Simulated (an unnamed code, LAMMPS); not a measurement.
## Molecular dynamics of glassy 64SiO2-28Al2O3-4SrO-4Li2O (mol %) (88 atoms)

How do the atoms of glassy 64SiO2-28Al2O3-4SrO-4Li2O (mol %) (88 atoms) move, and what local order do they keep?

Calculated with the unnamed code; Kohn-Sham DFT, PBE, PAW (set soft_2), plane waves.

## 1. Starting point

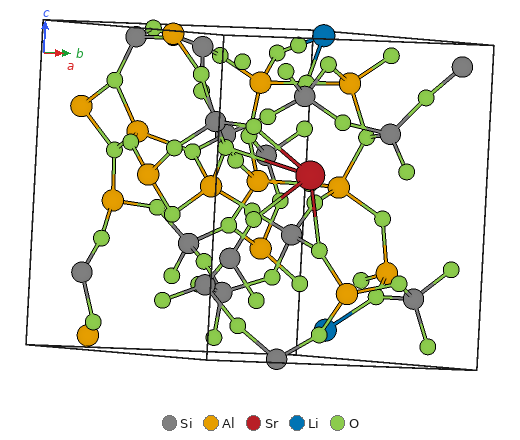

The cell as given, slightly off an axis (silicon grey, aluminium orange, strontium red, lithium blue, oxygen green). Bonds to atoms that aren't drawn are left out.

The cell holds 88 atoms: 16 Si, 14 Al, 1 Sr, 2 Li and 55 O. Its edges and angles: a = 10.277 Å, b = 10.277 Å, c = 10.277 Å, α = 90.0°, β = 90.0°, γ = 90.0°. 88 atoms (16 Si, 14 Al, 1 Sr, 2 Li, 55 O) placed at random at 2.58 g/cm³, melted at 4000 K for 10 ps at fixed volume with the Morse and Coulomb pair potential with partial charges (Pedone, Malavasi, Menziani, Cormack and Segre, J. Phys. Chem. B 110, 11780 (2006)). Quenched from 4000 K to 300 K at 200 K/ps and fixed volume, held 10 ps at zero pressure.

What the set-up can't give: The quench rate of 200 K/ps is many orders above laboratory rates, so the cell is likely richer in defects and strain than a real sample. The network of bonds at the start is that of the classical potential that made the cell. Only the Γ point is sampled, in a cell whose shortest periodic width is 10 Å.

## 2. How the cell was made

A classical potential makes the cell.

This step: classical MD, Morse and Coulomb pair potential with partial charges (Pedone, Malavasi, Menziani, Cormack and Segre, J. Phys. Chem. B 110, 11780 (2006)) (LAMMPS 22 Jul 2025 - Update 4).

Input file in.lmp:

```
# melt-quench of Si16Al14Sr1Li2O55
units metal
atom_style charge
boundary p p p
region box block 0 10.5166 0 10.5166 0 10.5166
create_box 5 box
mass 1 28.0850   # Si
mass 2 26.9815   # Al
mass 3 87.6200   # Sr
mass 4 6.9400   # Li
mass 5 15.9990   # O
create_atoms 1 random 16 382916 NULL overlap 1.5 maxtry 2000
create_atoms 2 random 14 382923 NULL overlap 1.5 maxtry 2000
create_atoms 3 random 1 382930 NULL overlap 1.5 maxtry 2000
create_atoms 4 random 2 382937 NULL overlap 1.5 maxtry 2000
create_atoms 5 random 55 382944 NULL overlap 1.5 maxtry 2000
pair_style hybrid/overlay pedone 5.5 coul/long 8.0
pair_coeff * * coul/long
pair_coeff 1 5 pedone 0.340554 2.006700 2.100000 1   # Si-O
pair_coeff 2 5 pedone 0.361581 1.900442 2.164818 0.9   # Al-O
pair_coeff 3 5 pedone 0.019623 1.886000 3.328330 3   # Sr-O
pair_coeff 4 5 pedone 0.001114 3.429506 2.681360 1   # Li-O
pair_coeff 5 5 pedone 0.042395 1.379316 3.618701 22   # O-O
set type 1 charge 2.4
set type 2 charge 1.8
set type 3 charge 1.2
set type 4 charge 0.6
set type 5 charge -1.2
kspace_style pppm 1.0e-4
neigh_modify delay 0 every 1 check yes
thermo_style custom step time temp pe press density
thermo_modify norm yes
timestep 0.002
thermo 100
# [... 15 lines left out ...]
fix md all nvt temp 4000 300 0.2
run 9250 post no
unfix md
thermo 1666
fix md all npt temp 300 300 0.2 iso 0 0 2
run 5000 post no
unfix md
write_dump all custom glass.dump id type xs ys zs modify sort id
```

Launch:

```
$ lmp -in in.lmp -log none -nocite
```

Numbers of over 12 decimals in the logs are rounded to 6 here.

The log of the run:

```text
LAMMPS (22 Jul 2025 - Update 4)
Created orthogonal box = (0 0 0) to (10.5166 10.5166 10.5166)
Created 16 atoms
Created 14 atoms
Created 1 atoms
Created 2 atoms
Created 55 atoms
PPPM initialization ...
  G vector (1/distance) = 0.38569895
  grid = 12 12 12
  estimated relative force accuracy = 5.0140701e-05
   Step          Time           Temp          PotEng         Press         Density
         0   0              0              0.01715535     799490.15      2.5819781
        76   0.152          0             -15.129012     -25476.212      2.5819781
Minimization stats:
  Stopping criterion = energy tolerance
  Energy initial, next-to-last, final =
    0.0171553498681482  -15.1280243954913  -15.1290117066714
  Force two-norm initial, final = 332.36975 1.6404073
  Iterations, force evaluations = 76 100
   Step          Time           Temp          PotEng         Press         Density
         0   0              4000          -15.129012      15832.049      2.5819781
       500   1              1801.6809     -15.006176      17466.618      2.5819781
      1000   2              1779.0026     -15.050904     -29262.491      2.5819781
   Step          Time           Temp          PotEng         Press         Density
      1000   2              1779.0026     -15.050904     -29262.491      2.5819781
      1666   3.332          4487.8216     -14.626555      5662.054       2.5819781
      2499   4.998          4271.8894     -14.743184     -19896.754      2.5819781
      3332   6.664          4003.22       -14.63586       4126.1561      2.5819781
      4165   8.33           4295.401      -14.60703       3703.6835      2.5819781
      4998   9.996          3780.6382     -14.654309      1476.153       2.5819781
      5831   11.662         4250.903      -14.619603      10871.954      2.5819781
[... 1 line left out ...]
   Step          Time           Temp          PotEng         Press         Density
[... 12 lines left out ...]
   Step          Time           Temp          PotEng         Press         Density
[... 1 line left out ...]
     16660   33.32          299.25909     -15.324503      9560.3584      2.7624821
     18326   36.652         298.41462     -15.332517     -6651.1968      2.7442713
     19992   39.984         320.29558     -15.329305     -16768.603      2.7266382
     20250   40.5           306.78157     -15.339955      7924.3404      2.7667541
```

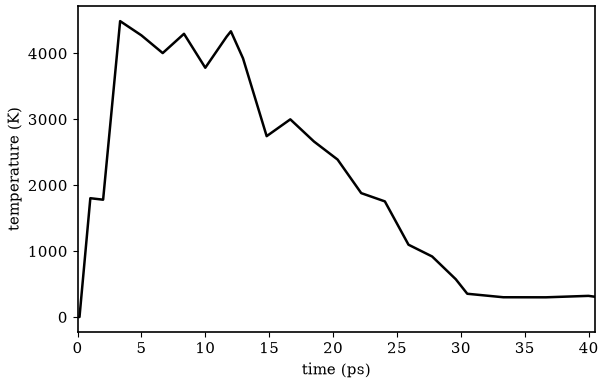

Temperature, plotted against time.

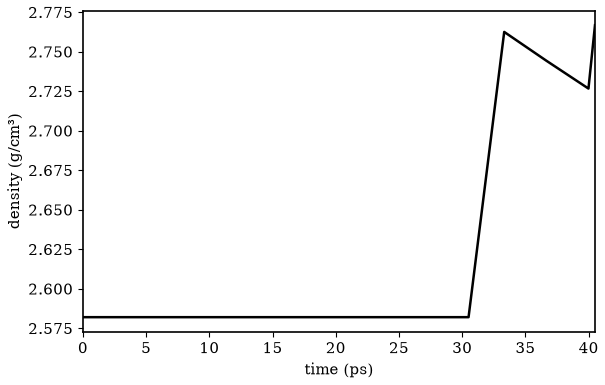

Density, plotted against time.

## 3. Dynamics at 900 K

A Nosé–Hoover thermostat steers the temperature while disturbing the dynamics little. The time step is 1.0 fs.

Input file input.yaml:

```yaml
crystal:
  lattice:
    - [10.27707, 0.0, 0.0]
    - [0.0, 10.27707, 0.0]
    - [0.0, 0.0, 10.27707]
  atoms:
    - { symbol: Si, position: [0.749, 0.15469, 0.72705] }
    - { symbol: Si, position: [0.61855, 0.56651, 0.81149] }
    - { symbol: Si, position: [0.40579, 0.44139, 0.19413] }
    - { symbol: Si, position: [0.62275, 0.23231, 0.22102] }
    - { symbol: Si, position: [0.88728, 0.14135, 0.31216] }
    - { symbol: Si, position: [0.36899, 0.44864, 0.67878] }
    - { symbol: Si, position: [0.22851, 0.44161, 0.94215] }
    - { symbol: Si, position: [0.94134, 0.92684, 0.92859] }
    - { symbol: Si, position: [0.77149, 0.41145, 0.0048] }
    - { symbol: Si, position: [0.13546, 0.49003, 0.33363] }
    - { symbol: Si, position: [0.25848, 0.01908, 0.23595] }
    - { symbol: Si, position: [0.00524, 0.84674, 0.60995] }
    - { symbol: Si, position: [0.74148, 0.80771, 0.70843] }
    - { symbol: Si, position: [0.28, 0.15873, 0.96619] }
    - { symbol: Si, position: [0.82149, 0.87178, 0.20704] }
    - { symbol: Si, position: [0.61285, 0.54907, 0.38459] }
    - { symbol: Al, position: [0.07648, 0.79681, 0.32502] }
    - { symbol: Al, position: [0.05648, 0.12028, 0.74122] }
    - { symbol: Al, position: [0.50083, 0.7891, 0.53258] }
    - { symbol: Al, position: [0.15557, 0.7111, 0.83662] }
    - { symbol: Al, position: [0.12629, 0.20802, 0.45656] }
    - { symbol: Al, position: [0.00421, 0.22395, 0.03609] }
    - { symbol: Al, position: [0.57488, 0.03295, 0.55213] }
    - { symbol: Al, position: [0.55025, 0.28386, 0.52241] }
    - { symbol: Al, position: [0.55494, 0.94701, 0.27638] }
    - { symbol: Al, position: [0.88143, 0.58472, 0.21637] }
    - { symbol: Al, position: [0.21548, 0.6799, 0.53565] }
    - { symbol: Al, position: [0.57658, 0.09655, 0.98711] }
    - { symbol: Al, position: [0.32216, 0.1546, 0.67661] }
    - { symbol: Al, position: [0.48552, 0.82045, 0.85287] }
    - { symbol: Sr, position: [0.88856, 0.42154, 0.57638] }
    - { symbol: Li, position: [0.60258, 0.69887, 0.09536] }
    - { symbol: Li, position: [0.25174, 0.87129, 0.99062] }
    - { symbol: O, position: [0.7305, 0.63734, 0.7378] }
    - { symbol: O, position: [0.6826, 0.44935, 0.88756] }
    - { symbol: O, position: [0.12598, 0.64107, 0.39383] }
    - { symbol: O, position: [0.39664, 0.95926, 0.24702] }
    - { symbol: O, position: [0.16569, 0.1777, 0.61287] }
    - { symbol: O, position: [0.67282, 0.83285, 0.20561] }
    - { symbol: O, position: [0.02644, 0.5076, 0.22964] }
    - { symbol: O, position: [0.69135, 0.131, 0.86903] }
    - { symbol: O, position: [0.17049, 0.29442, 0.99219] }
    - { symbol: O, position: [0.89766, 0.1972, 0.72023] }
    - { symbol: O, position: [0.82434, 0.87732, 0.82643] }
    - { symbol: O, position: [0.1553, 0.89544, 0.22335] }
    - { symbol: O, position: [0.60302, 0.09119, 0.16814] }
    - { symbol: O, position: [0.44059, 0.05183, 0.64625] }
    - { symbol: O, position: [0.85424, 0.79972, 0.59758] }
    - { symbol: O, position: [0.84126, 0.99197, 0.30183] }
    - { symbol: O, position: [0.14228, 0.56546, 0.91511] }
    - { symbol: O, position: [0.2379, 0.11707, 0.82908] }
    - { symbol: O, position: [0.20918, 0.11747, 0.34158] }
    - { symbol: O, position: [0.79422, 0.54861, 0.08486] }
    - { symbol: O, position: [0.99156, 0.07983, 0.92002] }
    - { symbol: O, position: [0.25792, 0.07099, 0.08423] }
    - { symbol: O, position: [0.4001, 0.30939, 0.6227] }
    - { symbol: O, position: [0.53931, 0.15333, 0.43175] }
    - { symbol: O, position: [0.96728, 0.19365, 0.18753] }
    - { symbol: O, position: [0.86523, 0.90457, 0.06309] }
    - { symbol: O, position: [0.47706, 0.306, 0.21824] }
    - { symbol: O, position: [0.58856, 0.82296, 0.69194] }
    - { symbol: O, position: [0.5718, 0.90941, 0.44321] }
    - { symbol: O, position: [0.66157, 0.25537, 0.64652] }
    - { symbol: O, position: [0.68362, 0.32012, 0.10065] }
    - { symbol: O, position: [0.96797, 0.16744, 0.43646] }
    - { symbol: O, position: [0.03106, 0.96594, 0.69638] }
    - { symbol: O, position: [0.90756, 0.33979, 0.97582] }
    - { symbol: O, position: [0.50836, 0.95259, 0.94352] }
    - { symbol: O, position: [0.71708, 0.02889, 0.64034] }
    - { symbol: O, position: [0.58096, 0.41993, 0.45263] }
    - { symbol: O, position: [0.06714, 0.82617, 0.92752] }
    - { symbol: O, position: [0.2869, 0.40667, 0.80739] }
    - { symbol: O, position: [0.49368, 0.51798, 0.74148] }
    - { symbol: O, position: [0.33996, 0.7902, 0.53646] }
    - { symbol: O, position: [0.56669, 0.68261, 0.9106] }
    - { symbol: O, position: [0.57199, 0.65578, 0.48473] }
    - { symbol: O, position: [0.31849, 0.77184, 0.84474] }
    - { symbol: O, position: [0.34017, 0.46479, 0.05297] }
    - { symbol: O, position: [0.76997, 0.54909, 0.34328] }
    - { symbol: O, position: [0.42719, 0.1978, 0.97136] }
    - { symbol: O, position: [0.10652, 0.38606, 0.44018] }
    - { symbol: O, position: [0.09194, 0.72132, 0.66991] }
    - { symbol: O, position: [0.75225, 0.22678, 0.31498] }
    - { symbol: O, position: [0.28816, 0.54509, 0.59839] }
    - { symbol: O, position: [0.51237, 0.55256, 0.24948] }
    - { symbol: O, position: [0.27819, 0.45505, 0.284] }
    - { symbol: O, position: [0.06966, 0.86457, 0.47379] }
    - { symbol: O, position: [0.91657, 0.75176, 0.25469] }
kpoints:
  mp_grid: { grid: [1, 1, 1] }
hamiltonian:
  xc: pbe
scf:
  occupations: { method: fermi_dirac, width: 0.078 }
output:
  forces: true
md:
  timestep: 1.0
  n_steps: 291
  ensemble: nvt_nose_hoover
  temperature: 900
  initial_velocities: maxwell_boltzmann
  seed: 8204
```

Launch:

```
$ dft run input.yaml --threads 4 --pin off --max-ram 8192MiB --backend cpu --events-out ev --progress --plain --runs-dir out
```

The log of the run:

```text
Warning: md: disabling space-group detection — thermal motion breaks the input geometry's symmetry, so no spatial operation reduces the k-mesh or symmetrises the density; time reversal is kept, so that k and −k are solved as one point where they differ and the mesh holds both, and exact exchange and, on two spinor components, a DFT+U term hold to it where the run has them: [...]
Engine: dft, x86_64-unknown-linux-gnu
Pseudopotentials: kind: paw
Pseudopotential: Si, paw, valence charge 4, recommended cutoff 420 eV (normal), Si.paw
Pseudopotential: Al, paw, valence charge 3, recommended cutoff 420 eV (normal), Al.paw
Pseudopotential: Sr, paw, valence charge 10, recommended cutoff 420 eV (normal), Sr.paw
Pseudopotential: Li, paw, valence charge 3, recommended cutoff 420 eV (normal), Li.paw
Pseudopotential: O, paw, valence charge 6, recommended cutoff 420 eV (normal), O.paw
Functional definition: PBE
  parameter kappa = 0.804
  parameter beta = 0.066725
  exchange = pbe_x(kappa = kappa, mu = beta*pi^2/3)
  correlation = pbe_c(beta = beta)
Crystal: 88 atoms, lattice volume = 1085.445 Å³
Basis set: ecut = 420 eV, 21247 PW (Γ), exchange–correlation on 144×144×144 points (8 copies of the dense FFT grid, shifted against one another)
Bands: 314, of which v1, the nominal top of the filled ones, is band 226 counted from 1 (225 counted from 0)
Symmetry: 1 space group operations
k-points: 1
Non-local potential: Si, projectors of the file, l = 0: 2, l = 1: 2, l = 2: 2
Non-local potential: Al, projectors of the file, l = 0: 2, l = 1: 2, l = 2: 1
Non-local potential: Sr, projectors of the file, l = 0: 3, l = 1: 2, l = 2: 2
Non-local potential: Li, projectors of the file, l = 0: 3, l = 1: 2, l = 2: 1
Non-local potential: O, projectors of the file, l = 0: 2, l = 1: 2, l = 2: 1
PAW form: soft (Blöchl's): semilocal exchange-correlation on the pseudo side does not see the compensation charge
PAW one-centre angular grid: Si, 110 points (default); XC on 64 Gauss nodes
PAW one-centre angular grid: Al, 110 points (default); XC on 64 Gauss nodes
PAW one-centre angular grid: Sr, 110 points (default); XC on 64 Gauss nodes
PAW one-centre angular grid: Li, 110 points (default); XC on 64 Gauss nodes
PAW one-centre angular grid: O, 110 points (default); XC on 64 Gauss nodes
Initial density: superposition of atomic densities (neutral atoms: chi_scale 0, normalization atom), corrected by the library's trained network
Initial wavefunctions: pseudopotential atomic-orbital guess
Functional: x = pbe(κ = 0.804, μ = 0.219515), c = pbe(β = 0.066725)
SCF iter   1: F=—  HF=-52958.048362 eV  |F-HF|=—  |Δ(HF+E_count)|=         —  Δρ=2.29e-3  dr2=6.57e-2  ethr=1.77e-3  ⟨swp⟩=7.0  Hψ=1620  notcnv=0  defer=16
preconditioner: auto → Resta (q_TF=auto, 2.358 Å⁻¹)  ε∞=3.2  [insulator: Δε(μ)=3.710 eV  Ē_g=16.001 eV  σ=0.078 eV  W_gap=1.00  n_scr=250 (ndim 8)  ℏωp=23.8 eV  f_vac=0.100  D(μ)=0.00/eV (n_scr^D=0)  ε∞_Penn≈3.2]
SCF iter   2: F=—  HF=-52958.056370 eV  |F-HF|=—  |Δ(HF+E_count)|=   8.01e-3  Δρ=1.22e-3  dr2=1.52e-2  ethr=1.45e-5  ⟨swp⟩=2.0  Hψ=484  notcnv=0  defer=47
SCF iter   3: F=—  HF=-52958.059794 eV  |F-HF|=—  |Δ(HF+E_count)|=   3.42e-3  Δρ=5.01e-4  dr2=3.76e-3  ethr=3.37e-6  ⟨swp⟩=2.0  Hψ=398  notcnv=0  defer=47
SCF iter   4: F=—  HF=-52958.060112 eV  |F-HF|=—  |Δ(HF+E_count)|=   3.18e-4  Δρ=1.37e-4  dr2=2.50e-4  ethr=8.32e-7  ⟨swp⟩=2.0  Hψ=396  notcnv=0  defer=47
SCF iter   5: F=—  HF=-52958.060168 eV  |F-HF|=—  |Δ(HF+E_count)|=   5.66e-5  Δρ=7.04e-5  dr2=4.96e-5  ethr=5.54e-8  ⟨swp⟩=2.0  Hψ=407  notcnv=0  defer=47
SCF iter   6: F=—  HF=-52958.061897 eV  |F-HF|=—  |Δ(HF+E_count)|=   1.73e-3  Δρ=3.26e-5  dr2=9.76e-6  ethr=1.10e-8  ⟨swp⟩=2.0  Hψ=458  notcnv=0  defer=47
SCF iter   7: F=—  HF=-52958.061898 eV  |F-HF|=—  |Δ(HF+E_count)|=   1.02e-6  Δρ=8.44e-6  dr2=9.16e-7  ethr=2.16e-9  ⟨swp⟩=2.0  Hψ=417  notcnv=0  defer=47
[...]
md step     5: t =     5.00 fs  T =   876.4 K  F+E_penalty+E_count = -52957.79085074 eV  E_kin = 9.855476 eV  conserved = -52947.93545487 eV  (5 SCF iters)
md step     7: t =     7.00 fs  T =   870.3 K  F+E_penalty+E_count = -52957.72107394 eV  E_kin = 9.787091 eV  conserved = -52947.93433997 eV  (3 SCF iters)
md step     9: t =     9.00 fs  T =   878.0 K  F+E_penalty+E_count = -52957.80931810 eV  E_kin = 9.873874 eV  conserved = -52947.93632694 eV  (4 SCF iters)
md step    11: t =    11.00 fs  T =   888.1 K  F+E_penalty+E_count = -52957.92492210 eV  E_kin = 9.986742 eV  conserved = -52947.93978682 eV  (4 SCF iters)
md step    13: t =    13.00 fs  T =   881.2 K  F+E_penalty+E_count = -52957.84903328 eV  E_kin = 9.909677 eV  conserved = -52947.94181207 eV  (3 SCF iters)
md step    15: t =    15.00 fs  T =   845.5 K  F+E_penalty+E_count = -52957.44541528 eV  E_kin = 9.508121 eV  conserved = -52947.94076591 eV  (4 SCF iters)
md step    17: t =    17.00 fs  T =   785.0 K  F+E_penalty+E_count = -52956.76034928 eV  E_kin = 8.827928 eV  conserved = -52947.93731536 eV  (3 SCF iters)
md step    19: t =    19.00 fs  T =   716.8 K  F+E_penalty+E_count = -52955.98759954 eV  E_kin = 8.061124 eV  conserved = -52947.93354734 eV  (3 SCF iters)
md step    21: t =    21.00 fs  T =   660.2 K  F+E_penalty+E_count = -52955.34531807 eV  E_kin = 7.424257 eV  conserved = -52947.93138511 eV  (4 SCF iters)
md step    23: t =    23.00 fs  T =   626.3 K  F+E_penalty+E_count = -52954.95988803 eV  E_kin = 7.043372 eV  conserved = -52947.93141862 eV  (4 SCF iters)
md step    25: t =    25.00 fs  T =   615.0 K  F+E_penalty+E_count = -52954.82752010 eV  E_kin = 6.915685 eV  conserved = -52947.93286844 eV  (4 SCF iters)
[...]
md step   283: t =   283.00 fs  T =   818.8 K  F+E_penalty+E_count = -52954.19869233 eV  E_kin = 9.208222 eV  conserved = -52947.93037625 eV  (4 SCF iters)
md step   285: t =   285.00 fs  T =   840.9 K  F+E_penalty+E_count = -52954.43850880 eV  E_kin = 9.456346 eV  conserved = -52947.93158214 eV  (4 SCF iters)
md step   287: t =   287.00 fs  T =   868.7 K  F+E_penalty+E_count = -52954.74198761 eV  E_kin = 9.769149 eV  conserved = -52947.93258868 eV  (4 SCF iters)
md step   289: t =   289.00 fs  T =   898.1 K  F+E_penalty+E_count = -52955.06131850 eV  E_kin = 10.099706 eV  conserved = -52947.93234860 eV  (3 SCF iters)
md step   291: t =   291.00 fs  T =   930.7 K  F+E_penalty+E_count = -52955.41508248 eV  E_kin = 10.465744 eV  conserved = -52947.93149260 eV  (8 SCF iters)
SCF converged after 8 iterations
Free energy (F): -52955.415082 eV
Harris-Foulkes:  -52955.415082 eV  (|F-HF|=5.23e-9)
Internal energy: -52955.415082 eV  (E = F + TS)
E sigma→0 (E₀):  -52955.415082 eV
Fermi energy:    5.853903 eV
--- Per-component energies (eV) ---
  E_band       = -1671.302795
  E_kinetic    = 11168.665997
  E_local      = -27877.601600  (includes V_loc(G=0)·N_el)
  E_nonlocal   = 3300.051589
  E_hartree    = 10250.949492
  E_xc         = -5744.342537
  E_vxc        = -6590.418637  (∫ρ·V_xc dr)
  E_paw        = -26224.364408  (= ΣΔE_a)
  E_vpaw       = -2174.048874  (= ΣTr[D̂ρ^β])
  E_aug_tail   = 0.139421  (compensation charges beyond the density's cutoff)
  E_ewald      = -17828.913036
  E_smearing   = -0.000000  (= −TS)
  E_closure    = 0.000000  (closes the sum)
  Σ components = -52955.415082   (vs F -52955.415082, Δ=0.00e0)
--- Forces (eV/Å), atoms counted from 1 ---
  atom   1  Si     1.19139262     0.89956155    -1.39283506
  atom   2  Si    -0.38701539     1.05793625     2.53017214
  atom   3  Si    -2.05438106    -1.08744189     0.51407569
  atom   4  Si     2.32639330    -0.61260754     1.37002674
  atom   5  Si     1.34111099     3.77871230    -0.02702100
  atom   6  Si    -0.50470222    -1.09507642     1.18678157
  atom   7  Si    -0.35146159     0.93324153     0.98949190
  atom   8  Si     0.14492044     4.45437559    -0.03827226
  atom   9  Si    -6.51530633     1.02731139     0.01734634
  atom  10  Si     0.21848340    -1.96921829    -1.11611794
  atom  11  Si     1.34144028     0.55643183    -0.53733145
  atom  12  Si    -2.60088679     0.14691755     2.97654638
  atom  13  Si    -0.95330302    -1.35856811    -3.77788877
  atom  14  Si    -0.45613607    -0.69499819    -0.27117267
[...]
atom  87  O      0.07551637     1.99704220     0.68507740
  atom  88  O     -1.33731208    -1.06225471     0.63793162
  max |Σ_I F_I| component: 1.24e-4 eV/Å
--- MD trajectory: 291 steps, t = 0.0 → 291.0 fs ---
  final state: T = 930.7 K   F+E_penalty+E_count = -52955.41508248 eV   E_kin = 10.465744 eV
  conserved energy: peak-to-peak 1.466e-2 eV (1.666e-4 eV/atom) over 291.0 fs
```

Elapsed: 11 min, on 4 threads of Intel Xeon 6975P-C (Granite Rapids), shared host; peak memory 1.5 GiB; 39 min of CPU time.

The program notes that it switched symmetry off.

[end of part 1 of 3]

[Logs are printed without paths, hosts, clocks, repeated set-up lines and the standing remarks that a program may print on its own settings, such as how far it seeks lower states.]

[Hosts, paths, dates, database ids (printed as entryN), source tags and the programs' standing remarks are cut or masked in the printed files.]
